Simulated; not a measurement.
# Counting the atoms in a cell of Ca₂Ge

Ca₂Ge in the cubic space group Fm3̄m, a = 7.013 Å. This is the relaxed structure, by LDA.

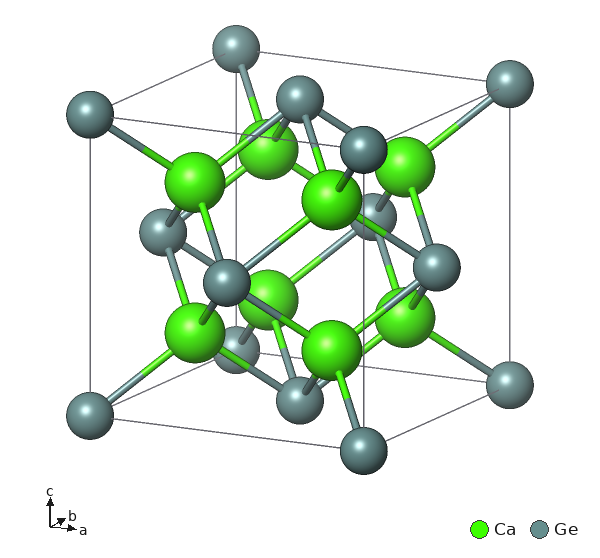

An atom on a face belongs half to this cell, one on an edge a quarter and one at a corner an eighth, since the neighbouring cells share it. That gives:

| element | place | drawn | share of each | atoms |
| --- | --- | --- | --- | --- |
| Ca | inside | 8 | 1 | 8 |
| Ge | at a corner | 8 | 1/8 | 1 |
| Ge | on a face | 6 | 1/2 | 3 |

So the cell holds 8 Ca and 4 Ge, which is four formula units of Ca₂Ge.

Its volume is 344.86 Å³ and the atoms in it weigh 611.14 u, so the density is 611.14 × 1.6605 / 344.86 = 2.94 g/cm³.

The run says nothing on whether this crystal structure is the stable one.

The run (cell relaxation, LDA, Ca2Ge, 3 atoms, k-mesh 8×8×8, cutoff 420 eV) took 1.6 s on 4 threads of Arm Neoverse V2, shared host.
